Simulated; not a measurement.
# C3H3F3: single points with varied inputs

How do the results and run time of C3H3F3 respond when the settings are drawn wide?

Computed with an electronic-structure code, Gaussian basis. Level: the settings change from run to run.

## Step 1: The relaxed structure

The geometry comes from an earlier relaxation with PBE0-D4 in a triple-zeta def2 set; it is a stationary point, not always the lowest conformer.

9 atoms, charge 0, spin multiplicity 1.

Atoms are counted from 1 here; the program's logs count them from 0.

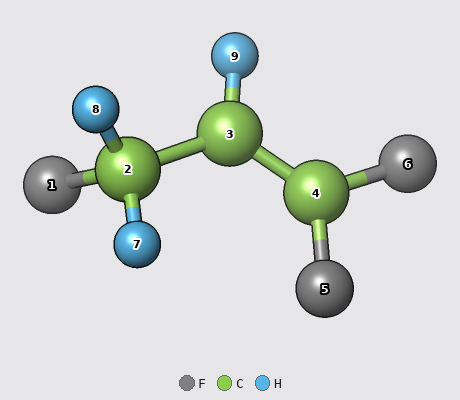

The geometry (fluorine grey, carbon green, hydrogen blue); atoms are numbered from 1 in the order of the file.

## Step 2: revPBE/cc-pVDZ

Set apart from the defaults: atoms shaken by 0.03 Å, density fitting with cc-pVTZ-jkfit.

File in.yaml:

```yaml
crystal:
  periodic: [false, false, false]
  atoms:
    - {symbol: F, position_ang: [-0.421899, -2.033028, -0.570512]}
    - {symbol: C, position_ang: [0.495337, -0.924102, -0.418055]}
    - {symbol: C, position_ang: [-0.031754, 0.014284, 0.534392]}
    - {symbol: C, position_ang: [-0.432358, 1.205013, 0.200421]}
    - {symbol: F, position_ang: [-0.397716, 1.709963, -0.954176]}
    - {symbol: F, position_ang: [-1.035691, 2.102169, 1.035041]}
    - {symbol: H, position_ang: [0.711207, -0.502507, -1.388403]}
    - {symbol: H, position_ang: [1.455762, -1.365697, 0.007095]}
    - {symbol: H, position_ang: [-0.208263, -0.247746, 1.545938]}
basis:
  gaussian: {orbitals: cc-pVDZ, fitting: {mean_field: cc-pVTZ-jkfit}}
hamiltonian: {xc: {name: revPBE}}
output: {forces: true}
```

On the command line:

```sh
$ dft run in.yaml --threads 4 --pin off --events-out ev --progress --plain --max-ram 10444MiB
```

Output:

```text
Functional definition: revPBE
  name "revPBE"
  cite "Zhang & Yang, Phys. Rev. Lett. 80, 890 (1998) doi:10.1103/PhysRevLett.80.890"
  cite "Perdew, Burke & Ernzerhof, Phys. Rev. Lett. 77, 3865 (1996) doi:10.1103/PhysRevLett.77.3865"
  parameter kappa = 1.245
  parameter beta = 0.06672455060314922
  exchange = pbe_x(kappa = kappa, mu = beta*pi^2/3)
  correlation = pbe_c(beta = beta)
564 factors; integrals over basis functions are off by at most 1.6e-1 eV
mean field evaluation 1: about -11299.2771 eV, gradient 5.3e1 eV
mean field evaluation 2: about -11286.2569 eV, gradient 8.4e1 eV
mean field evaluation 4: about -11305.9608 eV, gradient 3.6e0 eV
mean field evaluation 8: about -11305.9834 eV, gradient 1.0e-1 eV
mean field evaluation 16: about -11305.9835 eV, gradient 4.2e-5 eV
mean field -11305.98347175 eV, -415.4872291161 hartree, gradient 4.2e-5 eV, S^2 0.000000; 0 other end points of the search recorded, 0 dependent functions left out
the calculation of the forces begins
reference -11305.98349827 eV, -415.4872300906 hartree; 24, 24 occupied and 75, 75 virtual orbitals, 564 factors
Total energy: -11305.98349827 eV, -415.4872300906 hartree
Atom 0 at    -0.421899    -2.033028    -0.570512 Å, force     0.430899     0.484974    -0.128932 eV/Å
Atom 1 at     0.495337    -0.924102    -0.418055 Å, force     1.062966    -2.539948     0.519261 eV/Å
Atom 2 at    -0.031754     0.014284     0.534392 Å, force     0.026603    -0.573527     0.763232 eV/Å
Atom 3 at    -0.432358     1.205013     0.200421 Å, force    -1.720226     1.723692     2.512858 eV/Å
Atom 4 at    -0.397716     1.709963    -0.954176 Å, force     0.322785     1.580035    -3.725302 eV/Å
Atom 5 at    -1.035691     2.102169     1.035041 Å, force     0.416956    -0.517700     0.065959 eV/Å
Atom 6 at     0.711207    -0.502507    -1.388403 Å, force     0.049834     0.344531    -0.897321 eV/Å
Atom 7 at     1.455762    -1.365697     0.007095 Å, force    -0.555987     0.103782    -0.488727 eV/Å
Atom 8 at    -0.208263    -0.247746     1.545938 Å, force    -0.033830    -0.605838     1.378972 eV/Å
Dipole moment:     0.262809     0.169214     0.028674 e Å
```

It took 0.55 s on 4 threads of Intel Xeon Platinum 8488C, shared host.

Largest force 4.059 eV/Å, dipole 1.51 D.

## Step 3: r2SCAN0/def2-SVP

Options: D3(BJ) dispersion, relativity set to none.

File in.yaml:

```yaml
crystal:
  periodic: [false, false, false]
  atoms:
    - {symbol: F, position_ang: [-0.358276, -2.020931, -0.611163]}
    - {symbol: C, position_ang: [0.505434, -0.953978, -0.400205]}
    - {symbol: C, position_ang: [-0.088926, 0.010592, 0.554888]}
    - {symbol: C, position_ang: [-0.480385, 1.220713, 0.203785]}
    - {symbol: F, position_ang: [-0.387507, 1.733218, -1.000381]}
    - {symbol: F, position_ang: [-1.009204, 2.099022, 1.019950]}
    - {symbol: H, position_ang: [0.705041, -0.487803, -1.366895]}
    - {symbol: H, position_ang: [1.435664, -1.372194, -0.005432]}
    - {symbol: H, position_ang: [-0.233340, -0.274940, 1.588353]}
basis:
  gaussian: {orbitals: def2-SVP}
hamiltonian: {xc: {name: r2SCAN0}, dispersion: d3bj, pseudopotentials: {relativity: none}}
output: {forces: true}
```

The command is unchanged.

Output:

```text
Warning: the engine holds no damping parameters fitted to this dispersion correction and functional, so the run takes those fitted to r2scan0 beside the three-body term, which d3bj leaves out (hamiltonian.dispersion, under Limitations)
Functional definition: r2SCAN0
  name "r2SCAN0"
  cite "Bursch, Neugebauer, Ehlert & Grimme, J. Chem. Phys. 156, 134105 (2022) doi:10.1063/5.0086040"
  cite "Furness, Kaplan, Ning, Perdew & Sun, J. Phys. Chem. Lett. 11, 8208 (2020) doi:10.1021/acs.jpclett.0c02405"
  cite "Furness, Kaplan, Ning, Perdew & Sun, J. Phys. Chem. Lett. 11, 9248 (2020) doi:10.1021/acs.jpclett.0c03077"
  parent r2scan
  parameter a = 0.25
  parameter k0 = 0.174
  parameter k1 = 0.065
  parameter a1 = 4.9479
  exchange = (1 - a)*r2scan_x(k0 = k0, k1 = k1, a1 = a1) + a*exact_x
  correlation = r2scan_c
982 factors; integrals over basis functions are off by at most 1.5e-3 eV
mean field evaluation 1: about -11289.8860 eV, gradient 4.2e1 eV
mean field evaluation 2: about -11287.6910 eV, gradient 5.1e1 eV
mean field evaluation 4: about -11293.6663 eV, gradient 1.8e0 eV
mean field evaluation 8: about -11293.9574 eV, gradient 1.4e-1 eV
mean field evaluation 16: about -11293.9575 eV, gradient 4.0e-5 eV
mean field -11293.95749598 eV, -415.0452826580 hartree, gradient 3.9e-5 eV, S^2 0.000000; 0 other end points of the search recorded, 0 dependent functions left out
the calculation of the forces begins
reference -11293.95750082 eV, -415.0452828360 hartree; 24, 24 occupied and 75, 75 virtual orbitals, 982 factors
Total energy: -11294.00119917 eV, -415.0468887206 hartree
Atom 0 at    -0.358276    -2.020931    -0.611163 Å, force     0.260369     0.327525     0.080323 eV/Å
Atom 1 at     0.505434    -0.953978    -0.400205 Å, force    -0.464183    -0.465652    -0.047522 eV/Å
Atom 2 at    -0.088926     0.010592     0.554888 Å, force     0.161784    -0.118219    -0.152018 eV/Å
Atom 3 at    -0.480385     1.220713     0.203785 Å, force    -0.248811     0.622894    -0.077032 eV/Å
Atom 4 at    -0.387507     1.733218    -1.000381 Å, force     0.005699    -0.167356     0.303293 eV/Å
Atom 5 at    -1.009204     2.099022     1.019950 Å, force     0.157567    -0.261390    -0.240194 eV/Å
Atom 6 at     0.705041    -0.487803    -1.366895 Å, force     0.049956     0.102387    -0.101459 eV/Å
Atom 7 at     1.435664    -1.372194    -0.005432 Å, force     0.123650     0.003027     0.049325 eV/Å
Atom 8 at    -0.233340    -0.274940     1.588353 Å, force    -0.046030    -0.043215     0.185284 eV/Å
Dipole moment:     0.287529     0.114032     0.123377 e Å
```

It took 1.3 s on 4 threads of Intel Xeon Platinum 8488C, shared host.

Largest force 0.675 eV/Å, dipole 1.60 D.

## Step 4: B97/def2-mTZVPP

Set apart from the defaults: charge -1, multiplicity 2, restricted open-shell orbitals, finite nuclei, the search for lower states set to off.

Changes to in.yaml since step 3:

```diff
@@ -13,4 +13,6 @@
 basis:
-  gaussian: {orbitals: def2-SVP}
-hamiltonian: {xc: {name: r2SCAN0}, dispersion: d3bj, pseudopotentials: {relativity: none}}
-output: {forces: true}
+  gaussian: {orbitals: def2-mTZVPP, nuclear_model: gaussian}
+total_charge: -1
+magnetization: {spin_polarized: false, initial_magnetization: 1}
+hamiltonian: {xc: {name: B97}}
+scf: {lower_state_search: off}
```

Launched as before.

Output:

```text
Functional definition: B97
  name "B97"
  cite "Becke, J. Chem. Phys. 107, 8554 (1997) doi:10.1063/1.475007"
  parameter cx = 0.1943
  parameter cx0 = 0.8094
  parameter cx1 = 0.5073
  parameter cx2 = 0.7481
  parameter css0 = 0.1737
  parameter css1 = 2.3487
  parameter css2 = -2.4868
  parameter cos0 = 0.9454
  parameter cos1 = 0.7471
  parameter cos2 = -4.5961
  exchange = spin_sum(e_x_unif_s*poly(b97_u_x, cx0, cx1, cx2)) + cx*exact_x
  correlation = spin_sum(e_c_pw_same_spin*poly(b97_u_same, css0, css1, css2))
      + integral(e_c_pw_opposite_spin*poly(b97_u_opposite, cos0, cos1, cos2))
these checks for a lower state are left out or cut short: stability, starts, cluster_reference, orbital_swaps, neighbouring_geometries, increment
1182 factors; their error is unknown
mean field evaluation 1: about -11303.1589 eV, gradient 4.5e1 eV
mean field evaluation 2: about -11292.5068 eV, gradient 7.2e1 eV
mean field evaluation 4: about -11307.8141 eV, gradient 6.9e0 eV
mean field evaluation 8: about -11307.9086 eV, gradient 1.6e-1 eV
mean field evaluation 16: about -11307.9287 eV, gradient 3.7e-4 eV
mean field -11307.92870218 eV, -415.5587150158 hartree, gradient 1.8e-6 eV, S^2 0.750000; 0 other end points of the search recorded, 0 dependent functions left out
reference -11307.92872652 eV, -415.5587159101 hartree; 25, 24 occupied and 119, 120 virtual orbitals, 1182 factors
Total energy: -11307.92872652 eV, -415.5587159101 hartree
Checks for a lower state left out: stability, starts, cluster_reference, orbital_swaps, neighbouring_geometries, increment
```

Run time: 2.7 s. Hardware: 4 threads of Intel Xeon Platinum 8488C, shared host; peak memory 0.4 GiB.

## Step 5: BHLYP/def2-mTZVP

Set apart from the defaults: charge +1, multiplicity 2, atoms shaken by 0.08 Å.

File in.yaml:

```yaml
crystal:
  periodic: [false, false, false]
  atoms:
    - {symbol: F, position_ang: [-0.329509, -2.018269, -0.582623]}
    - {symbol: C, position_ang: [0.393276, -0.939773, -0.333875]}
    - {symbol: C, position_ang: [-0.164532, 0.094857, 0.492426]}
    - {symbol: C, position_ang: [-0.498798, 1.146287, 0.271049]}
    - {symbol: F, position_ang: [-0.261128, 1.696052, -1.019445]}
    - {symbol: F, position_ang: [-0.955942, 2.215101, 1.082869]}
    - {symbol: H, position_ang: [0.513505, -0.455020, -1.350088]}
    - {symbol: H, position_ang: [1.444318, -1.415288, 0.059115]}
    - {symbol: H, position_ang: [-0.416118, -0.329141, 1.565643]}
basis:
  gaussian: {orbitals: def2-mTZVP}
total_charge: 1
magnetization: {spin_polarized: true, initial_magnetization: 1}
hamiltonian: {xc: {name: BHLYP}}
```

The command is unchanged.

Output:

```text
Functional definition: BHLYP
  name "BHLYP"
  cite "Becke, J. Chem. Phys. 98, 1372 (1993) doi:10.1063/1.464304"
  cite "Becke, Phys. Rev. A 38, 3098 (1988) doi:10.1103/PhysRevA.38.3098"
  cite "Lee, Yang & Parr, Phys. Rev. B 37, 785 (1988) doi:10.1103/PhysRevB.37.785"
  parameter a = 0.5
  exchange = (1 - a)*b88_x + a*exact_x
  correlation = lyp_c
1251 factors; their error is unknown
mean field evaluation 1: about -11286.7154 eV, gradient 4.5e1 eV
mean field evaluation 2: about -11287.8240 eV, gradient 4.5e1 eV
mean field evaluation 4: about -11293.8465 eV, gradient 2.5e0 eV
mean field evaluation 8: about -11293.9349 eV, gradient 3.6e-1 eV
mean field evaluation 16: about -11294.0173 eV, gradient 2.4e-2 eV
mean field evaluation 32: about -11294.0174 eV, gradient 2.8e-5 eV
mean field -11294.01735646 eV, -415.0474824900 hartree, gradient 2.8e-5 eV, S^2 0.756747; 2 other end points of the search recorded, 0 dependent functions left out
reference -11294.01749593 eV, -415.0474876153 hartree; 24, 23 occupied and 99, 100 virtual orbitals, 1251 factors
Total energy: -11294.01749593 eV, -415.0474876153 hartree
```

Run time: 2.5 s. Hardware: 4 threads of Intel Xeon Platinum 8488C, shared host; peak memory 0.41 GiB.

⟨S²⟩ 0.757.

## Step 6: PBE0-DH/cc-pVTZ-DK

File in.yaml:

```yaml
crystal:
  periodic: [false, false, false]
  atoms:
    - {symbol: F, position_ang: [-0.358276, -2.020931, -0.611163]}
    - {symbol: C, position_ang: [0.505434, -0.953978, -0.400205]}
    - {symbol: C, position_ang: [-0.088926, 0.010592, 0.554888]}
    - {symbol: C, position_ang: [-0.480385, 1.220713, 0.203785]}
    - {symbol: F, position_ang: [-0.387507, 1.733218, -1.000381]}
    - {symbol: F, position_ang: [-1.009204, 2.099022, 1.019950]}
    - {symbol: H, position_ang: [0.705041, -0.487803, -1.366895]}
    - {symbol: H, position_ang: [1.435664, -1.372194, -0.005432]}
    - {symbol: H, position_ang: [-0.233340, -0.274940, 1.588353]}
basis:
  gaussian: {orbitals: cc-pVTZ-DK}
hamiltonian: {xc: {name: PBE0-DH}}
output: {forces: true}
```

Launched as before.

Output:

```text
Functional definition: PBE0-DH
  name "PBE0-DH"
  cite "Brémond & Adamo, J. Chem. Phys. 135, 024106 (2011) doi:10.1063/1.3604569"
  cite "Perdew, Burke & Ernzerhof, Phys. Rev. Lett. 77, 3865 (1996) doi:10.1103/PhysRevLett.77.3865"
  parameter a = 1/2
  parameter c = 1/8
  exchange = (1 - a)*pbe_x + a*exact_x
  correlation = (1 - c)*pbe_c + c*(mp2_os + mp2_ss)
1341 factors; integrals over basis functions are off by at most 9.3e-4 eV
mean field evaluation 1: about -11301.7479 eV, gradient 4.3e1 eV
mean field evaluation 2: about -11301.8912 eV, gradient 4.3e1 eV
mean field evaluation 4: about -11305.4195 eV, gradient 5.1e0 eV
mean field evaluation 8: about -11305.4817 eV, gradient 4.5e-1 eV
mean field evaluation 16: about -11305.4820 eV, gradient 2.1e-4 eV
mean field -11305.48200760 eV, -415.4688006482 hartree, gradient 6.3e-6 eV, S^2 0.000000; 0 other end points of the search recorded, 0 dependent functions left out
6 core orbitals not correlated: weight in the atoms' cores, before any rotation towards them, 1.000 or more for the frozen orbitals, at most 0.000 for the correlated occupied ones
reference -11305.48202052 eV, -415.4688011231 hartree; 18, 18 occupied and 198, 198 virtual orbitals, 1341 factors
second order -40.17346497 eV of doubles, -0.00000000 eV of singles
the calculation of the forces begins
Total energy: -11310.50370364 eV, -415.6533445740 hartree
Relativity: scalar
Atom 0 at    -0.358276    -2.020931    -0.611163 Å, force     0.215290     0.281826     0.066338 eV/Å
Atom 1 at     0.505434    -0.953978    -0.400205 Å, force    -0.061527    -0.186109    -0.101832 eV/Å
Atom 2 at    -0.088926     0.010592     0.554888 Å, force    -0.069176     0.110947     0.031981 eV/Å
Atom 3 at    -0.480385     1.220713     0.203785 Å, force    -0.024771     0.093432    -0.021291 eV/Å
Atom 4 at    -0.387507     1.733218    -1.000381 Å, force    -0.023325    -0.137266     0.318163 eV/Å
Atom 5 at    -1.009204     2.099022     1.019950 Å, force     0.145220    -0.234536    -0.226744 eV/Å
Atom 6 at     0.705041    -0.487803    -1.366895 Å, force    -0.037437    -0.065317     0.157028 eV/Å
Atom 7 at     1.435664    -1.372194    -0.005432 Å, force    -0.157835     0.075536    -0.063481 eV/Å
Atom 8 at    -0.233340    -0.274940     1.588353 Å, force     0.013561     0.061486    -0.160160 eV/Å
Dipole moment:     0.275760     0.105899     0.125116 e Å
```

Wall time 8 s (4 threads of Intel Xeon Platinum 8488C, shared host); peak memory 0.73 GiB.

Largest force 0.361 eV/Å, dipole 1.54 D.

## Step 7: CAM-B3LYP/aug-cc-pVTZ

Options: a grid of angular degree 11, D4 dispersion, the search for lower states set to full.

Changes to in.yaml since step 6:

```diff
@@ -13,4 +13,5 @@
 basis:
-  gaussian: {orbitals: cc-pVTZ-DK}
-hamiltonian: {xc: {name: PBE0-DH}}
+  gaussian: {orbitals: aug-cc-pVTZ, final_grid: {core_spheres: 5, valence_spheres: 4, degree: 11}}
+hamiltonian: {xc: {name: CAM-B3LYP}, dispersion: d4}
+scf: {lower_state_search: full}
 output: {forces: true}
```

Launched as before.

Output:

```text
Functional definition: CAM-B3LYP
  name "CAM-B3LYP"
  cite "Yanai, Tew & Handy, Chem. Phys. Lett. 393, 51 (2004) doi:10.1016/j.cplett.2004.06.011"
  cite "Iikura, Tsuneda, Yanai & Hirao, J. Chem. Phys. 115, 3540 (2001) doi:10.1063/1.1383587"
  cite "Becke, Phys. Rev. A 38, 3098 (1988) doi:10.1103/PhysRevA.38.3098"
  cite "Lee, Yang & Parr, Phys. Rev. B 37, 785 (1988) doi:10.1103/PhysRevB.37.785"
  cite "Vosko, Wilk & Nusair, Can. J. Phys. 58, 1200 (1980) doi:10.1139/p80-159"
  parameter alpha = 0.19
  parameter beta = 0.46
  parameter omega = 0.33/bohr
  parameter ac = 0.81
  # Exact exchange under (alpha + beta erf(omega r))/r, Becke's under what is left of 1/r.
  exchange = (1 - alpha - beta)*b88_x + beta*b88_x_sr(omega) + alpha*exact_x + beta*exact_x_lr(omega)
  correlation = (1 - ac)*vwn5_c + ac*lyp_c
1401 factors; their error is unknown
477 factors; integrals over basis functions are off by at most 2.2e-5 eV
mean field evaluation 1: about -11305.1379 eV, gradient 5.3e1 eV
mean field evaluation 2: about -11304.6425 eV, gradient 5.6e1 eV
mean field evaluation 4: about -11310.5578 eV, gradient 2.3e0 eV
mean field evaluation 8: about -11310.5604 eV, gradient 1.2e-1 eV
mean field evaluation 16: about -11310.5397 eV, gradient 6.3e-4 eV
mean field -11310.53968313 eV, -415.6546667958 hartree, gradient 5.5e-5 eV, S^2 0.000000; 0 other end points of the search recorded, 0 dependent functions left out
the calculation of the forces begins
reference -11310.53982215 eV, -415.6546719048 hartree; 24, 24 occupied and 321, 321 virtual orbitals, 1401 factors
Total energy: -11310.65651293 eV, -415.6589602119 hartree
Atom 0 at    -0.358276    -2.020931    -0.611163 Å, force    -0.139159    -0.125804    -0.053248 eV/Å
Atom 1 at     0.505434    -0.953978    -0.400205 Å, force     0.275188     0.162975     0.019314 eV/Å
Atom 2 at    -0.088926     0.010592     0.554888 Å, force    -0.038902     0.306956    -0.027604 eV/Å
Atom 3 at    -0.480385     1.220713     0.203785 Å, force     0.102346    -0.487176     0.219391 eV/Å
Atom 4 at    -0.387507     1.733218    -1.000381 Å, force     0.037224     0.036814    -0.165098 eV/Å
Atom 5 at    -1.009204     2.099022     1.019950 Å, force    -0.106054     0.133486     0.089495 eV/Å
Atom 6 at     0.705041    -0.487803    -1.366895 Å, force    -0.029199    -0.074835     0.073905 eV/Å
Atom 7 at     1.435664    -1.372194    -0.005432 Å, force    -0.081240    -0.002951    -0.090511 eV/Å
Atom 8 at    -0.233340    -0.274940     1.588353 Å, force    -0.020205     0.050534    -0.065643 eV/Å
Dipole moment:     0.294799     0.095269     0.134923 e Å
```

Run time: 6.5 s. Hardware: 4 threads of Intel Xeon Platinum 8488C, shared host; peak memory 1.5 GiB.

Largest force 0.544 eV/Å, dipole 1.62 D.

## Step 8: revPBE/cc-pVTZ

Set apart from the defaults: coordinates scaled by 1.05, density fitting with def2-universal-jkfit, D3(BJ) dispersion, high accuracy.

File in.yaml:

```yaml
crystal:
  periodic: [false, false, false]
  atoms:
    - {symbol: F, position_ang: [-0.376190, -2.121977, -0.641722]}
    - {symbol: C, position_ang: [0.530705, -1.001677, -0.420215]}
    - {symbol: C, position_ang: [-0.093372, 0.011122, 0.582632]}
    - {symbol: C, position_ang: [-0.504405, 1.281749, 0.213974]}
    - {symbol: F, position_ang: [-0.406882, 1.819878, -1.050400]}
    - {symbol: F, position_ang: [-1.059664, 2.203973, 1.070947]}
    - {symbol: H, position_ang: [0.740294, -0.512194, -1.435240]}
    - {symbol: H, position_ang: [1.507448, -1.440803, -0.005703]}
    - {symbol: H, position_ang: [-0.245007, -0.288687, 1.667771]}
basis:
  gaussian: {orbitals: cc-pVTZ, fitting: {mean_field: def2-universal-jkfit}}
hamiltonian: {xc: {name: revPBE}, dispersion: d3bj}
accuracy: high
output: {forces: true}
```

Same command.

Output:

```text
Functional definition: revPBE
  name "revPBE"
  cite "Zhang & Yang, Phys. Rev. Lett. 80, 890 (1998) doi:10.1103/PhysRevLett.80.890"
  cite "Perdew, Burke & Ernzerhof, Phys. Rev. Lett. 77, 3865 (1996) doi:10.1103/PhysRevLett.77.3865"
  parameter kappa = 1.245
  parameter beta = 0.06672455060314922
  exchange = pbe_x(kappa = kappa, mu = beta*pi^2/3)
  correlation = pbe_c(beta = beta)
510 factors; integrals over basis functions are off by at most 9.9e-1 eV
mean field evaluation 1: about -11302.9551 eV, gradient 5.6e1 eV
mean field evaluation 2: about -11286.1590 eV, gradient 9.2e1 eV
mean field evaluation 4: about -11309.7463 eV, gradient 5.1e0 eV
mean field evaluation 8: about -11309.7918 eV, gradient 2.0e-1 eV
mean field evaluation 16: about -11309.7919 eV, gradient 1.6e-4 eV
mean field -11309.79192558 eV, -415.6271872128 hartree, gradient 6.9e-8 eV, S^2 0.000000; 0 other end points of the search recorded, 0 dependent functions left out
the calculation of the forces begins
reference -11309.79192922 eV, -415.6271873465 hartree; 24, 24 occupied and 198, 198 virtual orbitals, 510 factors
Total energy: -11310.16069824 eV, -415.6407393579 hartree
Atom 0 at    -0.376190    -2.121977    -0.641722 Å, force     0.847638     1.093219     0.244622 eV/Å
Atom 1 at     0.530705    -1.001677    -0.420215 Å, force     0.034527     0.264872     0.048655 eV/Å
Atom 2 at    -0.093372     0.011122     0.582632 Å, force    -0.332029     0.924898    -0.383552 eV/Å
Atom 3 at    -0.504405     1.281749     0.213974 Å, force     0.226425    -0.733921     0.182769 eV/Å
Atom 4 at    -0.406882     1.819878    -1.050400 Å, force    -0.124188    -0.668063     1.612150 eV/Å
Atom 5 at    -1.059664     2.203973     1.070947 Å, force     0.724822    -1.171114    -1.113099 eV/Å
Atom 6 at     0.740294    -0.512194    -1.435240 Å, force    -0.334439    -0.591579     1.221808 eV/Å
Atom 7 at     1.507448    -1.440803    -0.005703 Å, force    -1.225905     0.477887    -0.430300 eV/Å
Atom 8 at    -0.245007    -0.288687     1.667771 Å, force     0.183149     0.403800    -1.383053 eV/Å
Dipole moment:     0.283424     0.087694     0.134077 e Å
```

Run time: 2.5 s. Hardware: 4 threads of Intel Xeon Platinum 8488C, shared host; peak memory 0.28 GiB.

Largest force 1.771 eV/Å, dipole 1.56 D.

(Continued in part 2 of 2.)
